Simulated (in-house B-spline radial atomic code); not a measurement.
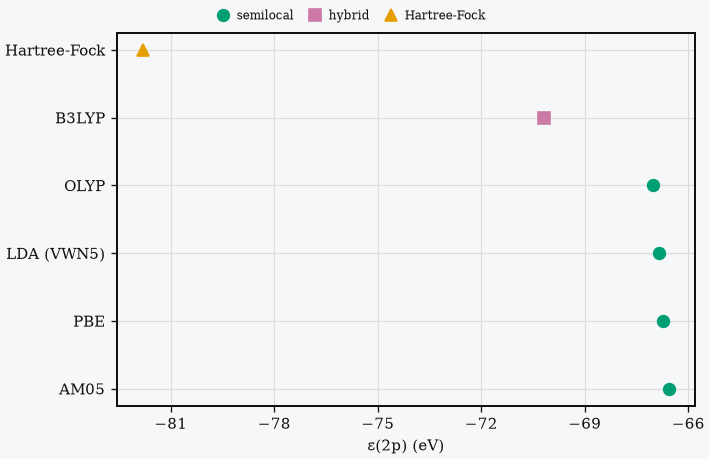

The magnesium ion Mg²⁺ in the configuration [Ne]. All runs are non-relativistic, spin-polarised and spherical, computed with an in-house B-spline radial code. Hartree-Fock is the average over the configuration. The plot shows the eigenvalue (eV) of the 2p orbital by 6 methods.

Q: Rank the methods.

A: The deepest is Hartree-Fock (−81.8) and the shallowest AM05 (−66.6), a spread of 15.2 eV. In order (eV): Hartree-Fock (−81.8), B3LYP (−70.2), OLYP (−67.0), LDA (VWN5) (−66.9), PBE (−66.7), AM05 (−66.6). On the whole, exact exchange removes self-interaction and deepens occupied levels.

Time and hardware: 6 timed runs behind this needed 0.08 to 0.31 s of wall time each (median 0.1 s), on one thread (processor not recorded).
